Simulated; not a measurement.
# C2H4SSi: one molecule under many settings

How do the results and run time of C2H4SSi respond when the settings are drawn wide?

Computed with an electronic-structure code, Gaussian basis. Level: the settings change from run to run.

## Step 1: The molecule

An earlier PBE0-D4 in a triple-zeta def2 set relaxation fixed the geometry.

SMILES `C#C[SiH2]S`, 8 atoms, charge 0, spin multiplicity 1.

Atoms are counted from 1 here; the program's logs count them from 0.

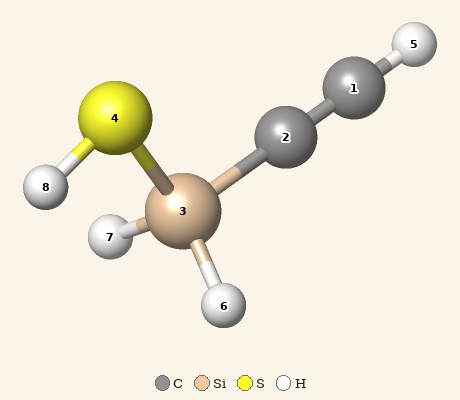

The geometry (carbon grey, silicon light orange, sulfur yellow, hydrogen white); atoms are numbered from 1 in the order of the file.

## Step 2: LC-wPBE/STO-3G

Input file in.yaml:

```yaml
crystal:
  periodic: [false, false, false]
  atoms:
    - {symbol: C, position_ang: [0.174478, 1.756910, -1.565609]}
    - {symbol: C, position_ang: [0.208617, 0.927282, -0.691572]}
    - {symbol: Si, position_ang: [0.255471, -0.327162, 0.623670]}
    - {symbol: S, position_ang: [-1.256745, -1.748181, 0.122752]}
    - {symbol: H, position_ang: [0.144098, 2.490470, -2.338721]}
    - {symbol: H, position_ang: [-0.017124, 0.315752, 1.932092]}
    - {symbol: H, position_ang: [1.598326, -0.955568, 0.661909]}
    - {symbol: H, position_ang: [-1.014921, -2.516503, 1.199577]}
basis:
  gaussian: {orbitals: STO-3G}
hamiltonian: {xc: {name: LC-wPBE}}
```

Run with:

```bash
$ dft run in.yaml --threads 2 --pin off --events-out ev --progress --plain --max-ram 4352MiB
```

The program printed:

```text
Functional definition: LC-wPBE
  name "LC-wPBE"
  cite "Vydrov & Scuseria, J. Chem. Phys. 125, 234109 (2006) doi:10.1063/1.2409292"
  cite "Heyd & Scuseria, J. Chem. Phys. 120, 7274 (2004) doi:10.1063/1.1668634"
  cite "Ernzerhof & Perdew, J. Chem. Phys. 109, 3313 (1998) doi:10.1063/1.476928"
  cite "Perdew, Burke & Ernzerhof, Phys. Rev. Lett. 77, 3865 (1996) doi:10.1103/PhysRevLett.77.3865"
  parent pbe
  parameter omega = 0.4/bohr
  exchange = pbe_x_sr(omega) + exact_x_lr(omega)
  correlation = pbe_c
377 factors; integrals over basis functions are off by at most 3.7e-5 eV
188 factors; integrals over basis functions are off by at most 1.7e-6 eV
mean field evaluation 1: about -20604.0014 eV, gradient 1.8e1 eV
mean field evaluation 2: about -20605.2761 eV, gradient 6.5e0 eV
mean field evaluation 4: about -20605.4057 eV, gradient 1.3e0 eV
mean field evaluation 8: about -20605.3072 eV, gradient 2.5e-3 eV
mean field -20605.30716569 eV, -757.2310715601 hartree, gradient 2.9e-5 eV, S^2 0.000000; 0 other end points of the search recorded, 0 dependent functions left out
reference -20605.30716569 eV, -757.2310715602 hartree; 23, 23 occupied and 9, 9 virtual orbitals, 377 factors
Total energy: -20605.30716569 eV, -757.2310715602 hartree
```

Run time: 0.65 s. Hardware: 2 threads of Arm Neoverse V1, shared host.

## Step 3: LC-wPBE/6-31G*

Options: atoms shaken by 0.03 Å, a point charge of 0.50 e beside it.

Input file in.yaml:

```yaml
crystal:
  periodic: [false, false, false]
  atoms:
    - {symbol: C, position_ang: [0.213151, 1.718542, -1.568187]}
    - {symbol: C, position_ang: [0.186129, 0.931385, -0.644484]}
    - {symbol: Si, position_ang: [0.237295, -0.284787, 0.643615]}
    - {symbol: S, position_ang: [-1.237370, -1.765587, 0.116467]}
    - {symbol: H, position_ang: [0.140661, 2.446000, -2.344455]}
    - {symbol: H, position_ang: [-0.035704, 0.298671, 1.945528]}
    - {symbol: H, position_ang: [1.610834, -0.904324, 0.679321]}
    - {symbol: H, position_ang: [-1.046331, -2.518953, 1.259161]}
basis:
  gaussian: {orbitals: "6-31G*", point_charges: [{charge: 0.50, position_ang: [5.761, -0.555, 0.959]}]}
hamiltonian: {xc: {name: LC-wPBE}}
output: {forces: true}
```

The command is unchanged.

The program printed:

```text
Functional definition: LC-wPBE
  name "LC-wPBE"
  cite "Vydrov & Scuseria, J. Chem. Phys. 125, 234109 (2006) doi:10.1063/1.2409292"
  cite "Heyd & Scuseria, J. Chem. Phys. 120, 7274 (2004) doi:10.1063/1.1668634"
  cite "Ernzerhof & Perdew, J. Chem. Phys. 109, 3313 (1998) doi:10.1063/1.476928"
  cite "Perdew, Burke & Ernzerhof, Phys. Rev. Lett. 77, 3865 (1996) doi:10.1103/PhysRevLett.77.3865"
  parent pbe
  parameter omega = 0.4/bohr
  exchange = pbe_x_sr(omega) + exact_x_lr(omega)
  correlation = pbe_c
918 factors; their error is unknown
287 factors; integrals over basis functions are off by at most 9.9e-6 eV
mean field evaluation 1: about -20840.4815 eV, gradient 2.6e1 eV
mean field evaluation 2: about -20841.8651 eV, gradient 1.6e1 eV
mean field evaluation 4: about -20842.4525 eV, gradient 1.9e0 eV
mean field evaluation 8: about -20842.4644 eV, gradient 3.6e-2 eV
mean field evaluation 16: about -20842.4003 eV, gradient 6.8e-5 eV
mean field -20842.40026249 eV, -765.9440821604 hartree, gradient 6.8e-5 eV, S^2 0.000000; 0 other end points of the search recorded, 0 dependent functions left out
the calculation of the forces begins
reference -20842.40026250 eV, -765.9440821606 hartree; 23, 23 occupied and 53, 53 virtual orbitals, 918 factors
Total energy: -20842.40026250 eV, -765.9440821606 hartree
Atom 0 at     0.213151     1.718542    -1.568187 Å, force    -0.283474    -0.531040     0.861927 eV/Å
Atom 1 at     0.186129     0.931385    -0.644484 Å, force     0.225297     1.341748    -1.534749 eV/Å
Atom 2 at     0.237295    -0.284787     0.643615 Å, force     0.066551    -1.523949     0.115096 eV/Å
Atom 3 at    -1.237370    -1.765587     0.116467 Å, force     0.506264    -0.289658     1.097275 eV/Å
Atom 4 at     0.140661     2.446000    -2.344455 Å, force     0.107951     0.081216    -0.187993 eV/Å
Atom 5 at    -0.035704     0.298671     1.945528 Å, force    -0.112572     0.235771     0.513956 eV/Å
Atom 6 at     1.610834    -0.904324     0.679321 Å, force    -0.299676     0.157887     0.034093 eV/Å
Atom 7 at    -1.046331    -2.518953     1.259161 Å, force    -0.201101     0.530256    -0.891426 eV/Å
Dipole moment:     0.093101     0.217033     0.084431 e Å
```

Run time: 1.6 s. Hardware: 2 threads of Arm Neoverse V1, shared host.

Largest force 2.051 eV/Å, dipole 1.20 D.

## Step 4: HF/def2-TZVPP

Set apart from the defaults: unrestricted orbitals, atoms shaken by 0.03 Å, the search for lower states set to off.

Input file in.yaml:

```yaml
crystal:
  periodic: [false, false, false]
  atoms:
    - {symbol: C, position_ang: [0.186871, 1.778457, -1.534503]}
    - {symbol: C, position_ang: [0.224471, 0.947762, -0.685659]}
    - {symbol: Si, position_ang: [0.271399, -0.264449, 0.644427]}
    - {symbol: S, position_ang: [-1.263864, -1.755153, 0.094429]}
    - {symbol: H, position_ang: [0.148503, 2.452515, -2.316919]}
    - {symbol: H, position_ang: [-0.009908, 0.311174, 1.962594]}
    - {symbol: H, position_ang: [1.624924, -0.983262, 0.666799]}
    - {symbol: H, position_ang: [-1.020852, -2.503618, 1.161419]}
basis:
  gaussian: {orbitals: def2-TZVPP}
magnetization: {spin_polarized: true, initial_magnetization: 0}
hamiltonian: {xc: {name: HF}}
scf: {lower_state_search: off}
output: {forces: true}
```

The command is unchanged.

The program printed:

```text
Functional definition: HF
  name "HF"
  cite "Fock, Z. Phys. 61, 126 (1930) doi:10.1007/BF01340294"
  parent pbe
  exchange = exact_x
  correlation = 0
these checks for a lower state are left out or cut short: stability, starts, cluster_reference, orbital_swaps, neighbouring_geometries, increment
1396 factors; their error is unknown
mean field evaluation 1: about -20801.7454 eV, gradient 2.0e1 eV
mean field evaluation 2: about -20803.9960 eV, gradient 7.7e0 eV
mean field evaluation 4: about -20804.3690 eV, gradient 3.2e-1 eV
mean field evaluation 8: about -20804.5743 eV, gradient 3.8e-1 eV
mean field -20804.57473215 eV, -764.5540195592 hartree, gradient 2.6e-6 eV, S^2 0.000000; 0 other end points of the search recorded, 0 dependent functions left out
the calculation of the forces begins
reference -20804.57473215 eV, -764.5540195592 hartree; 23, 23 occupied and 179, 179 virtual orbitals, 1396 factors
Total energy: -20804.57473215 eV, -764.5540195592 hartree
Atom 0 at     0.186871     1.778457    -1.534503 Å, force     0.026676    -0.935617     0.670486 eV/Å
Atom 1 at     0.224471     0.947762    -0.685659 Å, force     0.049791     0.789465    -0.317066 eV/Å
Atom 2 at     0.271399    -0.264449     0.644427 Å, force     0.304233    -1.906383    -0.045238 eV/Å
Atom 3 at    -1.263864    -1.755153     0.094429 Å, force     0.644529     0.716029     0.327583 eV/Å
Atom 4 at     0.148503     2.452515    -2.316919 Å, force    -0.028357     0.763168    -0.702532 eV/Å
Atom 5 at    -0.009908     0.311174     1.962594 Å, force    -0.004312     0.106964    -0.038418 eV/Å
Atom 6 at     1.624924    -0.983262     0.666799 Å, force    -0.916582     0.637739     0.046552 eV/Å
Atom 7 at    -1.020852    -2.503618     1.161419 Å, force    -0.075979    -0.171364     0.058634 eV/Å
Dipole moment:     0.173409     0.210462     0.080174 e Å
Checks for a lower state left out: stability, starts, cluster_reference, orbital_swaps, neighbouring_geometries, increment
```

Run time: 5.5 s. Hardware: 2 threads of Arm Neoverse V1, shared host; peak memory 0.58 GiB.

Largest force 1.931 eV/Å, dipole 1.37 D, ⟨S²⟩ 0.000.

## Step 5: PBEsol/ANO-RCC-VTZP

Options: density fitting with cc-pVTZ-jkfit, high accuracy.

Input file in.yaml:

```yaml
crystal:
  periodic: [false, false, false]
  atoms:
    - {symbol: C, position_ang: [0.174478, 1.756910, -1.565609]}
    - {symbol: C, position_ang: [0.208617, 0.927282, -0.691572]}
    - {symbol: Si, position_ang: [0.255471, -0.327162, 0.623670]}
    - {symbol: S, position_ang: [-1.256745, -1.748181, 0.122752]}
    - {symbol: H, position_ang: [0.144098, 2.490470, -2.338721]}
    - {symbol: H, position_ang: [-0.017124, 0.315752, 1.932092]}
    - {symbol: H, position_ang: [1.598326, -0.955568, 0.661909]}
    - {symbol: H, position_ang: [-1.014921, -2.516503, 1.199577]}
basis:
  gaussian: {orbitals: ANO-RCC-VTZP, fitting: {mean_field: cc-pVTZ-jkfit}}
hamiltonian: {xc: {name: PBEsol}}
accuracy: high
```

Launched as before.

The program printed:

```text
Functional definition: PBEsol
  name "PBEsol"
  cite "Perdew et al., Phys. Rev. Lett. 100, 136406 (2008) doi:10.1103/PhysRevLett.100.136406"
  cite "Perdew, Burke & Ernzerhof, Phys. Rev. Lett. 77, 3865 (1996) doi:10.1103/PhysRevLett.77.3865"
  parent pbesol
  exchange = pbesol_x
  correlation = pbesol_c
520 factors; integrals over basis functions are off by at most 4.4e-1 eV
mean field evaluation 1: about -20840.0290 eV, gradient 5.2e1 eV
mean field evaluation 2: about -20831.5306 eV, gradient 7.3e1 eV
mean field evaluation 4: about -20846.6047 eV, gradient 8.4e0 eV
mean field evaluation 8: about -20846.7789 eV, gradient 1.4e-1 eV
mean field evaluation 16: about -20846.7790 eV, gradient 5.9e-6 eV
mean field -20846.77898383 eV, -766.1049972014 hartree, gradient 5.1e-8 eV, S^2 0.000000; 0 other end points of the search recorded, 0 dependent functions left out
reference -20846.77898958 eV, -766.1049974126 hartree; 23, 23 occupied and 161, 161 virtual orbitals, 520 factors
Total energy: -20846.77898958 eV, -766.1049974126 hartree
Relativity: scalar
```

It took 8 s on 2 threads of Arm Neoverse V1, shared host.

## Step 6: r2SCANh/aug-pcseg-2

This run has D4 dispersion.

in.yaml, as its differences from that of step 5:

```diff
@@ -12,4 +12,3 @@
 basis:
-  gaussian: {orbitals: ANO-RCC-VTZP, fitting: {mean_field: cc-pVTZ-jkfit}}
-hamiltonian: {xc: {name: PBEsol}}
-accuracy: high
+  gaussian: {orbitals: aug-pcseg-2}
+hamiltonian: {xc: {name: r2SCANh}, dispersion: d4}
```

Launched as before.

The program printed:

```text
Functional definition: r2SCANh
  name "r2SCANh"
  cite "Bursch, Neugebauer, Ehlert & Grimme, J. Chem. Phys. 156, 134105 (2022) doi:10.1063/5.0086040"
  cite "Furness, Kaplan, Ning, Perdew & Sun, J. Phys. Chem. Lett. 11, 8208 (2020) doi:10.1021/acs.jpclett.0c02405"
  cite "Furness, Kaplan, Ning, Perdew & Sun, J. Phys. Chem. Lett. 11, 9248 (2020) doi:10.1021/acs.jpclett.0c03077"
  parent r2scan
  parameter a = 0.1
  parameter k0 = 0.174
  parameter k1 = 0.065
  parameter a1 = 4.9479
  exchange = (1 - a)*r2scan_x(k0 = k0, k1 = k1, a1 = a1) + a*exact_x
  correlation = r2scan_c
1308 factors; their error is unknown
mean field evaluation 1: about -20844.1170 eV, gradient 4.8e1 eV
mean field evaluation 2: about -20841.5860 eV, gradient 5.4e1 eV
mean field evaluation 4: about -20849.6635 eV, gradient 7.6e0 eV
mean field evaluation 8: about -20849.8009 eV, gradient 2.3e-1 eV
mean field evaluation 16: about -20849.8064 eV, gradient 3.3e-4 eV
mean field -20849.80639206 eV, -766.2162524019 hartree, gradient 1.3e-5 eV, S^2 0.000000; 0 other end points of the search recorded, 0 dependent functions left out
reference -20849.80641447 eV, -766.2162532253 hartree; 23, 23 occupied and 261, 261 virtual orbitals, 1308 factors
Total energy: -20849.85291089 eV, -766.2179619374 hartree
```

Wall time 15 s (2 threads of Arm Neoverse V1, shared host); peak memory 0.6 GiB.

## Step 7: PBE-QIDH/def2-TZVP

Options: density fitting with def2-universal-jkfit, a point charge of 2.00 e beside it, the search for lower states set to light.

in.yaml, as its differences from that of step 6:

```diff
@@ -12,3 +12,4 @@
 basis:
-  gaussian: {orbitals: aug-pcseg-2}
-hamiltonian: {xc: {name: r2SCANh}, dispersion: d4}
+  gaussian: {orbitals: def2-TZVP, fitting: {mean_field: def2-universal-jkfit}, point_charges: [{charge: 2.00, position_ang: [5.812, 0.776, -0.963]}]}
+hamiltonian: {xc: {name: PBE-QIDH}}
+scf: {lower_state_search: light}
```

Launched as before.

The program printed:

```text
Functional definition: PBE-QIDH
  name "PBE-QIDH"
  cite "Brémond, Sancho-García, Pérez-Jiménez & Adamo, J. Chem. Phys. 141, 031101 (2014) doi:10.1063/1.4890314"
  cite "Perdew, Burke & Ernzerhof, Phys. Rev. Lett. 77, 3865 (1996) doi:10.1103/PhysRevLett.77.3865"
  parameter a = 3^(-1/3)
  parameter c = 1/3
  exchange = (1 - a)*pbe_x + a*exact_x
  correlation = (1 - c)*pbe_c + c*(mp2_os + mp2_ss)
478 factors; integrals over basis functions are off by at most 6.0e-1 eV
mean field evaluation 1: about -20829.0698 eV, gradient 3.2e1 eV
mean field evaluation 2: about -20829.0691 eV, gradient 3.2e1 eV
mean field evaluation 4: about -20831.7038 eV, gradient 3.1e0 eV
mean field evaluation 8: about -20831.7323 eV, gradient 6.0e-2 eV
mean field evaluation 16: about -20831.7323 eV, gradient 9.8e-6 eV
mean field -20831.73230699 eV, -765.5520420266 hartree, gradient 9.8e-6 eV, S^2 0.000000; 0 other end points of the search recorded, 0 dependent functions left out
12 core orbitals not correlated: weight in the atoms' cores, before any rotation towards them, 1.000 or more for the frozen orbitals, at most 0.000 for the correlated occupied ones
reference -20831.73231906 eV, -765.5520424701 hartree; 11, 11 occupied and 137, 137 virtual orbitals, 478 factors
second order -18.16885694 eV of doubles, -0.00000000 eV of singles
Total energy: -20837.78860471 eV, -765.7746068625 hartree
```

It took 3.1 s on 2 threads of Arm Neoverse V1, shared host.

## Step 8: r2SCAN50/def2-TZVP

Set apart from the defaults: D4 dispersion, relativity set to scalar.

in.yaml, as its differences from that of step 7:

```diff
@@ -12,4 +12,4 @@
 basis:
-  gaussian: {orbitals: def2-TZVP, fitting: {mean_field: def2-universal-jkfit}, point_charges: [{charge: 2.00, position_ang: [5.812, 0.776, -0.963]}]}
-hamiltonian: {xc: {name: PBE-QIDH}}
-scf: {lower_state_search: light}
+  gaussian: {orbitals: def2-TZVP}
+hamiltonian: {xc: {name: r2SCAN50}, dispersion: d4, pseudopotentials: {relativity: scalar}}
+output: {forces: true}
```

The command is unchanged.

The program printed:

```text
Functional definition: r2SCAN50
  name "r2SCAN50"
  cite "Bursch, Neugebauer, Ehlert & Grimme, J. Chem. Phys. 156, 134105 (2022) doi:10.1063/5.0086040"
  cite "Furness, Kaplan, Ning, Perdew & Sun, J. Phys. Chem. Lett. 11, 8208 (2020) doi:10.1021/acs.jpclett.0c02405"
  cite "Furness, Kaplan, Ning, Perdew & Sun, J. Phys. Chem. Lett. 11, 9248 (2020) doi:10.1021/acs.jpclett.0c03077"
  parent r2scan
  parameter a = 0.5
  parameter k0 = 0.174
  parameter k1 = 0.065
  parameter a1 = 4.9479
  exchange = (1 - a)*r2scan_x(k0 = k0, k1 = k1, a1 = a1) + a*exact_x
  correlation = r2scan_c
1190 factors; their error is unknown
mean field evaluation 1: about -20887.5136 eV, gradient 3.5e1 eV
mean field evaluation 2: about -20888.8566 eV, gradient 2.5e1 eV
mean field evaluation 4: about -20890.4840 eV, gradient 2.4e0 eV
mean field evaluation 8: about -20890.6382 eV, gradient 5.2e-2 eV
mean field -20890.63821699 eV, -767.7167942911 hartree, gradient 3.6e-5 eV, S^2 0.000000; 0 other end points of the search recorded, 0 dependent functions left out
the calculation of the forces begins
reference -20890.63822399 eV, -767.7167945484 hartree; 23, 23 occupied and 137, 137 virtual orbitals, 1190 factors
Total energy: -20890.69651459 eV, -767.7189366883 hartree
Relativity: scalar
Atom 0 at     0.174478     1.756910    -1.565609 Å, force     0.028550    -0.681299     0.718358 eV/Å
Atom 1 at     0.208617     0.927282    -0.691572 Å, force    -0.033950     0.781261    -0.825524 eV/Å
Atom 2 at     0.255471    -0.327162     0.623670 Å, force     0.009124    -0.038656     0.050363 eV/Å
Atom 3 at    -1.256745    -1.748181     0.122752 Å, force     0.260284    -0.019813     0.350909 eV/Å
Atom 4 at     0.144098     2.490470    -2.338721 Å, force     0.009239    -0.228613     0.240765 eV/Å
Atom 5 at    -0.017124     0.315752     1.932092 Å, force     0.038427    -0.120283    -0.239123 eV/Å
Atom 6 at     1.598326    -0.955568     0.661909 Å, force    -0.248610     0.105543    -0.013424 eV/Å
Atom 7 at    -1.014921    -2.516503     1.199577 Å, force    -0.063064     0.201860    -0.282325 eV/Å
Dipole moment:     0.126518     0.086080     0.074721 e Å
```

Wall time 6 s (2 threads of Arm Neoverse V1, shared host).

Largest force 1.137 eV/Å, dipole 0.82 D.

## Step 9: rPW86-PBE/ANO-RCC-VTZP

Set apart from the defaults: a grid of angular degree 11, finite nuclei, high accuracy.

in.yaml, as its differences from that of step 8:

```diff
@@ -12,4 +12,5 @@
 basis:
-  gaussian: {orbitals: def2-TZVP}
-hamiltonian: {xc: {name: r2SCAN50}, dispersion: d4, pseudopotentials: {relativity: scalar}}
+  gaussian: {orbitals: ANO-RCC-VTZP, final_grid: {core_spheres: 5, valence_spheres: 4, degree: 11}, nuclear_model: gaussian}
+hamiltonian: {xc: {name: rPW86-PBE}}
+accuracy: high
 output: {forces: true}
```

Launched as before.

The program printed:

```text
Functional definition: rPW86-PBE
  name "rPW86-PBE"
  cite "Murray, Lee & Langreth, J. Chem. Theory Comput. 5, 2754 (2009) doi:10.1021/ct900365q"
  cite "Perdew, Burke & Ernzerhof, Phys. Rev. Lett. 77, 3865 (1996) doi:10.1103/PhysRevLett.77.3865"
  parent pbe
  exchange = rpw86_x
  correlation = pbe_c
3312 factors; integrals over basis functions are off by at most 4.1e-9 eV
mean field evaluation 1: about -20915.7734 eV, gradient 5.4e1 eV
mean field evaluation 2: about -20905.5963 eV, gradient 7.9e1 eV
mean field evaluation 4: about -20923.1115 eV, gradient 6.2e0 eV
mean field evaluation 8: about -20923.2060 eV, gradient 5.4e-1 eV
mean field evaluation 16: about -20923.2065 eV, gradient 3.1e-5 eV
mean field -20923.20650158 eV, -768.9136566743 hartree, gradient 6.6e-8 eV, S^2 0.000000; 0 other end points of the search recorded, 0 dependent functions left out
the calculation of the forces begins
reference -20923.20652381 eV, -768.9136574912 hartree; 23, 23 occupied and 161, 161 virtual orbitals, 3312 factors
Total energy: -20923.20652381 eV, -768.9136574912 hartree
Relativity: scalar
Atom 0 at     0.174478     1.756910    -1.565609 Å, force    -0.034902     0.554317    -0.599415 eV/Å
Atom 1 at     0.208617     0.927282    -0.691572 Å, force     0.051353    -0.414123     0.479867 eV/Å
Atom 2 at     0.255471    -0.327162     0.623670 Å, force     0.233613     0.172612     0.124391 eV/Å
Atom 3 at    -1.256745    -1.748181     0.122752 Å, force    -0.405937    -0.215120    -0.301032 eV/Å
Atom 4 at     0.144098     2.490470    -2.338721 Å, force     0.002880     0.028097    -0.024359 eV/Å
Atom 5 at    -0.017124     0.315752     1.932092 Å, force    -0.001584     0.045498     0.104265 eV/Å
Atom 6 at     1.598326    -0.955568     0.661909 Å, force     0.105096    -0.038506     0.020397 eV/Å
Atom 7 at    -1.014921    -2.516503     1.199577 Å, force     0.049480    -0.132775     0.195887 eV/Å
Dipole moment:     0.104575     0.085705     0.047191 e Å
```

Wall time 3.1 min (2 threads of Arm Neoverse V1, shared host); peak memory 0.94 GiB.

Largest force 0.817 eV/Å, dipole 0.69 D.

## Step 10: The runs in one table

```
                 level  charge  multiplicity               geometry  functions  energy (eV)     time
        LC-wPBE/STO-3G       0             1                relaxed         32   -20605.307   0.65 s
        LC-wPBE/6-31G*       0             1   shaken, point charge         76   -20842.400    1.6 s
         HF/def2-TZVPP       0             1                 shaken        202   -20804.575    5.5 s
   PBEsol/ANO-RCC-VTZP       0             1                relaxed        184   -20846.779      8 s
   r2SCANh/aug-pcseg-2       0             1                relaxed        284   -20849.853     15 s
    PBE-QIDH/def2-TZVP       0             1  relaxed, point charge        160   -20837.789    3.1 s
    r2SCAN50/def2-TZVP       0             1                relaxed        160   -20890.697      6 s
rPW86-PBE/ANO-RCC-VTZP       0             1                relaxed        184   -20923.207  3.1 min
```

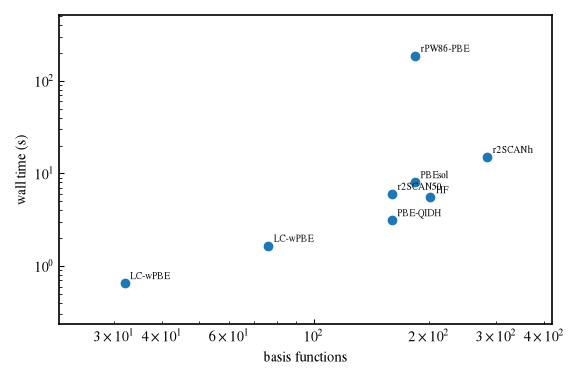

Wall time against the number of basis functions (shared host).

## Step 11: Outcome

| quantity | value |
| --- | --- |
| runs | 8 |
| quickest | LC-wPBE/STO-3G, 0.65 s |
| slowest | rPW86-PBE/ANO-RCC-VTZP, 3.1 min |
| spread of total energies, same state and geometry | 317.9 eV |
| dipole, same state and geometry | 0.69 to 0.82 D |

Run time spans a factor of 286, from LC-wPBE/STO-3G to rPW86-PBE/ANO-RCC-VTZP. The jobs differ in tasks and options as well as level. The totals spread over 318 eV; they can't be compared across methods or bases. Some of these runs are scalar-relativistic and others not, which shifts the totals of all-electron atoms past neon by eV; core potentials, where a basis has them, take the core out of the total altogether. At the PBE0-D4/def2-TZVP geometry and in the same state, runs without warnings or point charges leave forces up to 1.14 eV/Å (r2SCAN50/def2-TZVP), against 1.9 eV/Å where the atoms were moved.
